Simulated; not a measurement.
# LuAs (Fm-3m): vibrational entropy S against temperature, fitted and tested on a withheld row

System: LuAs (Fm-3m), 1 Lu and 1 As in the cell. Cell as run: a = 3.966, b = 3.966, c = 3.966 Å, angles 60.0, 60.0, 60.0°, 2 atoms. From the study “LuAs (Fm-3m): phonons and vibrational spectra”.

Method: DFT PBEsol, scalar-relativistic, plane waves, PAW; PAW set soft_1. Settings shared by all rows: cutoff 420 eV, 12×12×12 k-mesh, 4×4×4 q-mesh, Methfessel-Paxton occupations, smearing width 0.2 eV, PAW set soft 1. Spin-orbit coupling is left out, which can matter for the heavy elements here. These are harmonic frequencies at zero temperature: anharmonic shifts, linewidths and thermal expansion are left out.

Harmonic thermodynamic functions per atom, from the density of states. Interpolated from a 4×4×4 q mesh.

Results; the value marked ? is withheld:

```csv
temperature (K),vibrational entropy S (J/mol-atom/K)
0,0.00
50,4.36
100,13.75
200,28.10
300,37.59
400,44.55
500,50.01
600,54.50
700,58.31
800,61.62
900,64.54
1000,?
```

Q: Fit the rows given and predict the vibrational entropy S at temperature = 1000 K.

**Law.** At high temperature the harmonic entropy is S = 3R [ln(T/θ₀) + 1] + b/T², with kθ₀ the geometric mean of ħω, so S − 3R ln T is a straight line in 1/T² (3R = 24.943 J/(mol K), T in K). Only rows from 300 K up are used. In symbols, S − 3R ln T = c0 + c1 (10⁴/T²), with vibrational entropy S in J/mol-atom/K.

**Fit.** Least squares on 7 rows: the means are 0.0413953 for 10⁴/T² and -104.999 for S − 3R ln T; the sums about the means are Sxx = 0.00744136 and Sxy = 0.034142. So c1 = Sxy/Sxx = 4.5881 and c0 = -104.999 − c1 × 0.0413953 = -105.189.

```csv
temperature (K),10⁴/T²,S − 3R ln T,computed,fit,computed − fit
300,0.11111,-104.6817,37.59,37.593,-0.003
400,0.0625,-104.8975,44.55,44.545,0.005
500,0.04,-105.0035,50.01,50.008,0.002
600,0.027778,-105.0612,54.50,54.500,0.000
700,0.020408,-105.0962,58.31,58.311,-0.001
800,0.015625,-105.1169,61.62,61.620,0.000
900,0.012346,-105.1349,64.54,64.542,-0.002
```

The intercept is 3R (1 − ln θ₀), so θ₀ = exp(1 − c0/3R) = 184 K, or 128 cm⁻¹.

**Prediction.** At temperature = 1000 K, 10⁴/T² = 0.01, the fit gives S − 3R ln T = -105.1431, so the law predicts 67.160 J/mol-atom/K. The computed value is 67.16 J/mol-atom/K, within one unit of its last digit of the prediction. The row lies beyond the fitted rows, so this is an extrapolation.

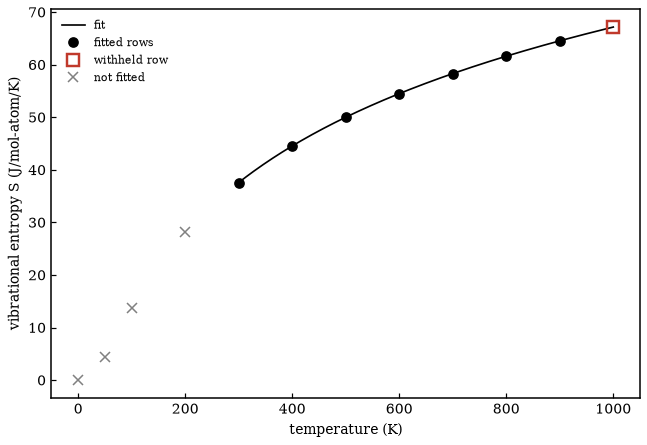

The rows, the fitted law and the withheld row.

Cost of the run (DFPT phonons, PBEsol, LuAs, 2 atoms, k-mesh 12×12×12, cutoff 420 eV, q-mesh 4×4×4): 10 min of wall time on 4 threads of Arm Neoverse V1, shared host.

[Logs are printed without paths, hosts, clocks, repeated set-up lines and the standing remarks that a program may print on its own settings, such as how far it seeks lower states.]

[Hosts, paths, dates, database ids (printed as entryN), source tags and the programs' standing remarks are cut or masked in the printed files.]
